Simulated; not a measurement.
# Diffusion barrier of Si in Si, part 3 of 4

How high is the barrier in Si when Si trades places with a neighbouring Si vacancy? Supercell of 16 sites; relaxed ends, then a climbing-image band.

DFT LDA, scalar-relativistic, plane waves, PAW. Earlier steps stand in the parts before.

**6. The cell after the jump, relaxed**

Si now sits on the site that was empty.

Input file input.yaml:

```yaml
crystal:
  lattice:
    - [0.0, 5.4019422852, -5.4019422852]
    - [5.4019422852, 5.4019422852, 0.0]
    - [5.4019422852, 0.0, -5.4019422852]
  atoms:
    - { symbol: Si, position: [-0.25, 0.25, 0.25] }
    - { symbol: Si, position: [0.125, 0.625, 0.125] }
    - { symbol: Si, position: [0.625, 0.125, 0.125] }
    - { symbol: Si, position: [0.625, 0.625, 0.125] }
    - { symbol: Si, position: [0.125, 0.125, 0.625] }
    - { symbol: Si, position: [0.125, 0.625, 0.625] }
    - { symbol: Si, position: [0.625, 0.125, 0.625] }
    - { symbol: Si, position: [0.625, 0.625, 0.625] }
    - { symbol: Si, position: [0.25, 0.75, 0.25] }
    - { symbol: Si, position: [0.25, 0.25, 0.25] }
    - { symbol: Si, position: [0.75, 0.75, 0.25] }
    - { symbol: Si, position: [0.25, 0.75, 0.75] }
    - { symbol: Si, position: [0.25, 0.25, 0.75] }
    - { symbol: Si, position: [0.75, 0.75, 0.75] }
    - { symbol: Si, position: [0.75, 0.25, 0.75] }
basis:
  ecutwfc: 420
  xc_grid: 2
kpoints:
  mp_grid: { grid: [3, 3, 3], shift: [0.0, 0.0, 0.0] }
hamiltonian:
  xc: lda
scf:
  occupations: { method: gaussian, width: 0.02 }
output:
  forces: true
  stress: false
  eigenvalues: true
  write_density: true
  write_potential: true
  elf: true
  volumetric_format: npy
relax:
  adjacent_minimum: "off"
  f_tol: 0.02
  max_steps: 60
```

Run with:

```sh
$ dft run input.yaml --threads 4 --pin off --max-ram 10240MiB --backend cpu --events-out ev --progress --plain --runs-dir out
```

Standard output:

```text
Warning: RAYON_NUM_THREADS=4 ignored (pool sized by the plan → 4); use --threads N
Engine: dft, aarch64-unknown-linux-gnu
Pseudopotentials: kind: paw
Pseudopotential: Si, paw, valence charge 4, recommended cutoff 420 eV (normal), Si.paw
Functional definition: SPW92
  exchange = slater_x
  correlation = pw_c
Crystal: 15 atoms, lattice volume = 315.268 Å³
Basis set: ecut = 420 eV, 6183 PW (Γ), exchange–correlation on 108×108×108 points (8 copies of the dense FFT grid, shifted against one another)
Bands: 45, of which v1, the nominal top of the filled ones, is band 30 counted from 1 (29 counted from 0)
Symmetry: 24 space group operations
Space group: F-43m (ITA 216), of the structure as read, at distance tolerance 6.8e-5 Å
k-points: 4 of 27 (time reversal used)
Non-local potential: Si, projectors of the file, l = 0: 2, l = 1: 2, l = 2: 2
PAW form: soft (Blöchl's): semilocal exchange-correlation on the pseudo side does not see the compensation charge
PAW frozen core: Si, regenerated for the run's functional, and the local potential with it (the file was generated under x = pbe(κ = 0.804, μ = 0.2195149727645171), c = pbe(β = 0.06672455060314922))
PAW one-centre angular grid: Si, 110 points (default); XC on 64 Gauss nodes
Initial density: superposition of atomic densities (neutral atoms: chi_scale 0, normalization atom), corrected by the library's trained network
Initial wavefunctions: pseudopotential atomic-orbital guess
Functional: x = slater, c = lda
SCF iter   1: F=—  HF=-9126.504329 eV  |F-HF|=—  |Δ(HF+E_count)|=         —  Δρ=4.07e-3  dr2=7.08e-2  ethr=1.77e-3  ⟨swp⟩=6.8  Hψ=885  notcnv=0  defer=10
preconditioner: auto → Resta (q_TF=auto, 2.069 Å⁻¹)  ε∞=5.6  [insulator: Δε(μ)=0.351 eV  Ē_g=7.583 eV  σ=0.020 eV  W_gap=0.92  n_scr=58 (ndim 8)  ℏωp=16.2 eV  f_vac=0.000  D(μ)=9.64/eV (n_scr^D=64)  ε∞_Penn≈5.6]
SCF iter   2: F=—  HF=-9126.490872 eV  |F-HF|=—  |Δ(HF+E_count)|=   1.35e-2  Δρ=2.29e-3  dr2=2.35e-2  ethr=1.18e-4  ⟨swp⟩=1.8  Hψ=221  notcnv=0  defer=22
SCF iter   3: F=—  HF=-9126.484269 eV  |F-HF|=—  |Δ(HF+E_count)|=   6.60e-3  Δρ=2.95e-4  dr2=3.83e-4  ethr=3.91e-5  ⟨swp⟩=3.0  Hψ=262  notcnv=0  defer=36
SCF iter   4: F=—  HF=-9126.484184 eV  |F-HF|=—  |Δ(HF+E_count)|=   8.45e-5  Δρ=6.94e-5  dr2=3.99e-5  ethr=6.38e-7  ⟨swp⟩=2.8  Hψ=263  notcnv=0  defer=36
iter 5 did not close the SCF: its close was put off for the readings that it lacked (scf_convergence_deferred on its scf_iter line)
SCF iter   5: F=-9126.484179 eV  HF=-9126.484179 eV  |F-HF|=3.15e-7  |Δ(HF+E_count)|=   4.53e-6  Δρ=1.76e-5  dr2=1.32e-6  ethr=6.66e-8  ⟨swp⟩=2.5  Hψ=236  notcnv=0  defer=36
SCF iter   6: F=-9126.484179 eV  HF=-9126.484179 eV  |F-HF|=1.37e-8  |Δ(HF+E_count)|=   5.72e-9  Δρ=2.91e-6  dr2=4.31e-8  ethr=2.20e-9  ⟨swp⟩=14.8  Hψ=1448  notcnv=0
SCF 1 converged in 6 iterations: F = -9126.484179 eV  dr2 = 4.31e-8
relax step   1: F+E_penalty+E_count = -9126.48417943 eV  Δ(F+E_penalty+E_count) = +0.000e0 eV  max|allowed force component| = 1.124e-1 eV/Å  Δτ_max = 0.0000 Å  (6 SCF iters, dr2 threshold 1.00e-5 eV, accepted)
Initial density: handed on by an earlier stage of this run
Initial wavefunctions: those handed on with the density
iter 1 solved again at ethr=7.66e-6 eV; its pass at ethr=3.10e-3 eV (dr2=4.59e-3 eV) is discarded
SCF iter   1: F=—  HF=-9126.500035 eV  |F-HF|=—  |Δ(HF+E_count)|=         —  Δρ=9.09e-4  dr2=5.90e-3  ethr=7.66e-6  ⟨swp⟩=3.0  Hψ=597  notcnv=0  defer=40
preconditioner: auto → Resta (q_TF=auto, 2.069 Å⁻¹)  ε∞=5.6  [insulator: Δε(μ)=0.350 eV  Ē_g=7.568 eV  σ=0.020 eV  W_gap=0.92  n_scr=58 (ndim 8)  ℏωp=16.2 eV  f_vac=0.000  D(μ)=9.64/eV (n_scr^D=64)  ε∞_Penn≈5.6]
SCF iter   2: F=—  HF=-9126.498759 eV  |F-HF|=—  |Δ(HF+E_count)|=   1.28e-3  Δρ=4.54e-4  dr2=1.08e-3  ethr=7.66e-6  ⟨swp⟩=2.0  Hψ=200  notcnv=0  defer=40
SCF iter   3: F=—  HF=-9126.498445 eV  |F-HF|=—  |Δ(HF+E_count)|=   3.15e-4  Δρ=9.91e-5  dr2=6.16e-5  ethr=1.80e-6  ⟨swp⟩=2.0  Hψ=210  notcnv=0  defer=40
SCF iter   4: F=—  HF=-9126.498438 eV  |F-HF|=—  |Δ(HF+E_count)|=   6.69e-6  Δρ=2.05e-5  dr2=2.82e-6  ethr=1.03e-7  ⟨swp⟩=2.0  Hψ=232  notcnv=0  defer=40
SCF iter   5: F=-9126.498438 eV  HF=-9126.498438 eV  |F-HF|=3.29e-8  |Δ(HF+E_count)|=   3.27e-7  Δρ=4.63e-6  dr2=1.14e-7  ethr=1.32e-9  ⟨swp⟩=17.0  Hψ=1547  notcnv=0
SCF 2 converged in 5 iterations: F = -9126.498438 eV  dr2 = 1.14e-7
relax step   2: F+E_penalty+E_count = -9126.49843762 eV  Δ(F+E_penalty+E_count) = -1.426e-2 eV  max|allowed force component| = 4.460e-2 eV/Å  Δτ_max = 0.0297 Å  (5 SCF iters, dr2 threshold 7.90e-7 eV, accepted)
SCF iter   1: F=—  HF=-9126.500222 eV  |F-HF|=—  |Δ(HF+E_count)|=         —  Δρ=4.37e-4  dr2=1.59e-3  ethr=1.29e-5  ⟨swp⟩=3.0  Hψ=434  notcnv=0  defer=40
preconditioner: auto → Resta (q_TF=auto, 2.069 Å⁻¹)  ε∞=5.6  [insulator: Δε(μ)=0.349 eV  Ē_g=7.563 eV  σ=0.020 eV  W_gap=0.92  n_scr=58 (ndim 8)  ℏωp=16.2 eV  f_vac=0.000  D(μ)=9.64/eV (n_scr^D=64)  ε∞_Penn≈5.6]
SCF iter   2: F=—  HF=-9126.499882 eV  |F-HF|=—  |Δ(HF+E_count)|=   3.40e-4  Δρ=1.85e-4  dr2=1.74e-4  ethr=2.65e-6  ⟨swp⟩=1.8  Hψ=245  notcnv=0  defer=40
SCF iter   3: F=—  HF=-9126.499849 eV  |F-HF|=—  |Δ(HF+E_count)|=   3.32e-5  Δρ=4.61e-5  dr2=8.54e-6  ethr=2.90e-7  ⟨swp⟩=2.0  Hψ=224  notcnv=0  defer=40
SCF iter   4: F=—  HF=-9126.499816 eV  |F-HF|=—  |Δ(HF+E_count)|=   3.29e-5  Δρ=5.87e-6  dr2=2.01e-7  ethr=1.42e-8  ⟨swp⟩=2.0  Hψ=219  notcnv=0  defer=40
SCF iter   5: F=-9126.499816 eV  HF=-9126.499816 eV  |F-HF|=1.03e-9  |Δ(HF+E_count)|=   1.11e-8  Δρ=1.97e-6  dr2=1.56e-8  ethr=1.67e-10  ⟨swp⟩=15.2  Hψ=1351  notcnv=0
SCF 3 converged in 5 iterations: F = -9126.499816 eV  dr2 = 1.56e-8
relax step   3: F+E_penalty+E_count = -9126.49981573 eV  Δ(F+E_penalty+E_count) = -1.378e-3 eV  max|allowed force component| = 8.178e-3 eV/Å  Δτ_max = 0.0101 Å  (5 SCF iters, accepted)
SCF converged after 5 iterations
Free energy (F): -9126.499816 eV
Harris-Foulkes:  -9126.499816 eV  (|F-HF|=1.03e-9)
Internal energy: -9126.497888 eV  (E = F + TS)
E sigma→0 (E₀):  -9126.498852 eV
Entropy (-TS):   -0.001927 eV (-0.128 meV/atom)
Fermi energy:    5.623607 eV
--- Per-component energies (eV) ---
  E_band       = 34.003417
  E_kinetic    = 599.210538
  E_local      = -494.810456  (includes V_loc(G=0)·N_el)
  E_nonlocal   = 405.532324
  E_hartree    = 133.887513
  E_xc         = -818.276324
  E_vxc        = -701.815930  (∫ρ·V_xc dr)
  E_paw        = -7290.788285  (= ΣΔE_a)
  E_vpaw       = -41.887843  (= ΣTr[D̂ρ^β])
  E_aug_tail   = 0.000086  (compensation charges beyond the density's cutoff)
  E_ewald      = -1662.518246
  E_core_change = 1.264961  (= ΣΔE_core)
  E_smearing   = -0.001927  (= −TS)
  E_closure    = 0.000000  (closes the sum)
  Σ components = -9126.499816   (vs F -9126.499816, Δ=0.00e0)
--- Forces (eV/Å), atoms counted from 1 ---
  atom   1  Si     0.00041850    -0.00041850     0.00041850
  atom   2  Si     0.00000000     0.00000000    -0.00817769
  atom   3  Si     0.00817769     0.00000000     0.00000000
  atom   4  Si     0.00000000    -0.00817769     0.00000000
  atom   5  Si     0.00000000     0.00817769     0.00000000
  atom   6  Si    -0.00817769     0.00000000     0.00000000
  atom   7  Si     0.00000000    -0.00000000     0.00817769
  atom   8  Si     0.00000000     0.00000000    -0.00000000
  atom   9  Si    -0.00041850    -0.00041850    -0.00041850
  atom  10  Si     0.00041850     0.00041850    -0.00041850
  atom  11  Si     0.00269495    -0.00269495    -0.00269495
  atom  12  Si    -0.00269495     0.00269495    -0.00269495
  atom  13  Si    -0.00041850     0.00041850     0.00041850
  atom  14  Si    -0.00269495    -0.00269495     0.00269495
  atom  15  Si     0.00269495     0.00269495     0.00269495
  max |Σ_I F_I| component: 4.45e-16 eV/Å
--- Band table (eV) ---
  k-point 0: bands = ["-6.2826", "-4.0611", "-4.0611", "-4.0611", "-3.4651", "-2.2782", "-2.2782", "-2.1301", "-2.1301", "-2.1301", "-1.6799", "-1.1884", "-1.1884", "-1.1884", "1.9572", "2.6997", "2.6997", "2.6997", "3.1508", "3.1508", "3.1508", "4.3746", "4.3746", "4.3746", "4.4335", "4.4335", "5.1397", "5.1397", "5.1397", "6.3509", "6.3509", "6.3509", "6.3592", "6.3592", "6.4083", "7.1198", "7.1198", "7.1198", "7.2312", "7.2312", "7.2312", "8.3085", "8.3800", "8.3800", "8.3800"]
  k-point 1: bands = ["-5.9389", "-4.9033", "-3.8993", "-3.8993", "-3.6382", "-3.2835", "-3.2835", "-2.2622", "-1.0461", "-1.0461", "-1.0345", "-0.7056", "-0.7056", "0.1818", "1.8511", "1.9903", "1.9903", "2.8054", "2.8283", "2.8283", "3.0004", "3.1183", "3.2964", "3.2964", "3.7887", "4.2012", "4.2012", "4.8824", "4.8824", "5.2400", "6.6049", "6.6049", "6.7758", "6.7963", "6.7963", "7.4686", "7.7822", "7.7822", "7.8071", "8.4082", "8.4082", "8.5478", "8.9824", "8.9824", "9.7300"]
  k-point 2: bands = ["-5.8178", "-4.4977", "-4.2821", "-4.2735", "-4.2735", "-3.4135", "-2.1582", "-1.9824", "-1.9824", "-1.1874", "-0.3066", "-0.2804", "-0.2804", "0.3224", "1.9177", "1.9694", "2.0493", "2.0493", "2.4894", "2.6911", "2.6911", "2.9678", "3.2146", "3.4040", "3.4040", "4.2993", "4.3257", "4.3560", "4.3560", "5.2931", "6.3275", "6.3275", "6.4631", "7.3761", "7.6424", "8.0235", "8.0235", "8.3874", "8.3890", "8.4931", "8.4931", "8.9767", "9.1437", "9.7385", "9.7385"]
  k-point 3: bands = ["-5.4120", "-5.0986", "-4.8309", "-4.0872", "-3.7847", "-3.0904", "-3.0332", "-2.2613", "-1.1537", "-1.0614", "-0.5785", "0.0853", "0.6866", "1.1151", "1.2745", "1.5695", "1.6681", "1.9953", "2.1286", "2.5932", "2.9224", "2.9589", "3.2066", "3.2941", "3.3988", "3.5654", "3.8710", "3.9145", "4.5556", "4.7822", "5.6432", "6.4570", "7.1882", "7.6474", "7.9846", "8.4920", "8.6080", "9.0266", "9.0267", "9.1038", "9.1454", "9.2935", "9.3375", "9.5727", "9.6886"]
--- Relaxed structure (3 steps of the walk, 3 accepted, 0 SCFs on fresh bases) ---
  F+E_penalty+E_count = -9126.49981573 eV   max|allowed force component| = 8.178e-3 eV/Å
  atoms:
    - { symbol: Si, position: [-0.2436214260376075, 0.2478738086792025, 0.2478738086792025] }
    - { symbol: Si, position: [0.12487098598090135, 0.6251290140190986, 0.12487098598090135] }
    - { symbol: Si, position: [0.6251290140190986, 0.12487098598090135, 0.12487098598090135] }
    - { symbol: Si, position: [0.6251290140190986, 0.6251290140190986, 0.1248709859809014] }
    - { symbol: Si, position: [0.12487098598090135, 0.12487098598090135, 0.6251290140190986] }
    - { symbol: Si, position: [0.1248709859809013, 0.6251290140190986, 0.6251290140190987] }
    - { symbol: Si, position: [0.6251290140190987, 0.1248709859809013, 0.6251290140190987] }
    - { symbol: Si, position: [0.625, 0.625, 0.625] }
    - { symbol: Si, position: [0.2478738086792025, 0.7563785739623925, 0.2478738086792025] }
    - { symbol: Si, position: [0.2478738086792025, 0.2478738086792025, 0.2478738086792025] }
    - { symbol: Si, position: [0.7500689608721546, 0.7500689608721546, 0.24979311738353582] }
    - { symbol: Si, position: [0.24979311738353582, 0.7500689608721546, 0.7500689608721546] }
    - { symbol: Si, position: [0.2478738086792025, 0.2478738086792025, 0.7563785739623925] }
    - { symbol: Si, position: [0.7500689608721546, 0.7500689608721546, 0.7500689608721546] }
    - { symbol: Si, position: [0.7500689608721546, 0.24979311738353582, 0.7500689608721546] }
```

Wall time 4.4 s (4 threads of Arm Neoverse V2, shared host); peak memory 0.54 GiB.

Step by step:

```csv
step,energy from step 1 (eV/cell),largest force component (eV/Å)
1,0.0000,0.1124
2,-0.0143,0.0446
3,-0.0156,0.0082
```

Step 1 is the start.

The largest move, 0.04 Å, is shared by several atoms, Si9 among them.

The maps below use the cell's axes, with the origin moved to put the defect at the centre.

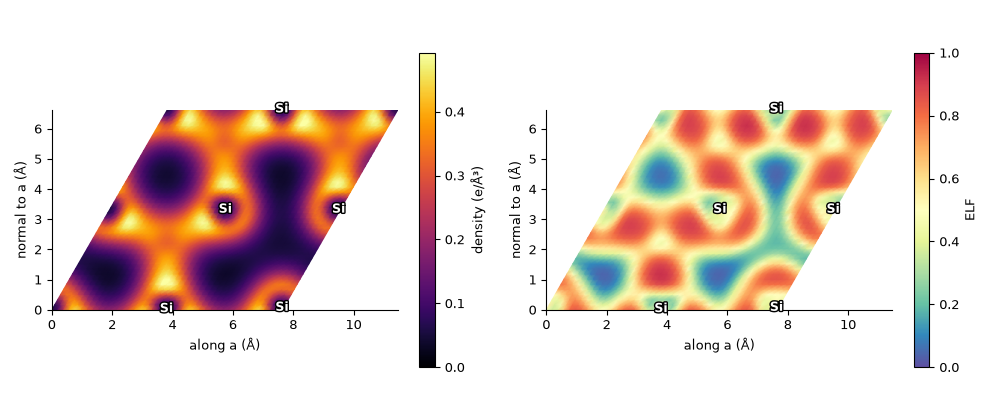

Density (left) and ELF (right) in a lattice plane of the grid's cell (edges 7.64 and 7.64 Å, at 0.504 of the third edge), which holds Si. Only atoms in the plane are labelled. Both are smooth fields of the valence electrons: close to the nuclei they are not physical.

Maxima of ELF outside the ion cores: 0.96 on the Si–Si line, 1.2 Å from Si; 0.87 beside Si, off the lines to its neighbours, 1.0 Å from Si.

(Part 3 of 4 ends here.)
